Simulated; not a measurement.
# As on the Ge site in Ge₃N₄: how the atoms around it move

As on the Ge site in Ge₃N₄, a crystal with space group P6₃/m: neutral, in a supercell of 56 atoms whose total spin moment was set to 1 μB. The atoms were relaxed with PBEsol.

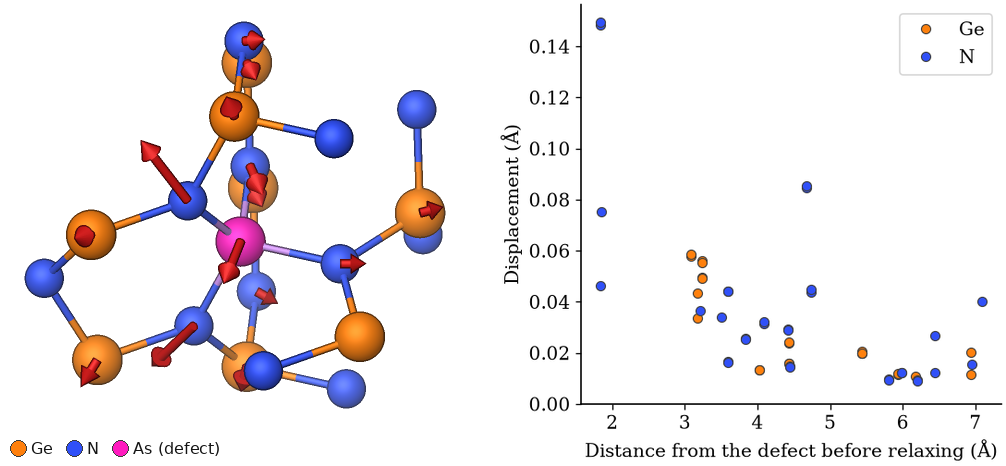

Left: the surroundings of the defect before relaxing, with arrows 10 times as long as the displacements. Right: how far each other atom moves.

The nearest neighbours of the As atom are four N. Their distance from it grows from 1.84 to 1.91 Å on average. They don't all do so alike: afterwards they lie between 1.88 and 1.94 Å away. As itself leaves the site's centre by 0.11 Å. The largest displacement of another atom is 0.15 Å; beyond 4.0 Å, half the shortest distance between a defect and its periodic image, no atom moves by more than 0.09 Å.

Run time: 1.8 min on 4 threads of Intel Xeon Platinum 8375C at 2.90GHz (Ice Lake), shared host (relaxation of atoms, PBEsol, spin-polarised, Ge23AsN32, 56 atoms, k-mesh 1×1×1, cutoff 420 eV).
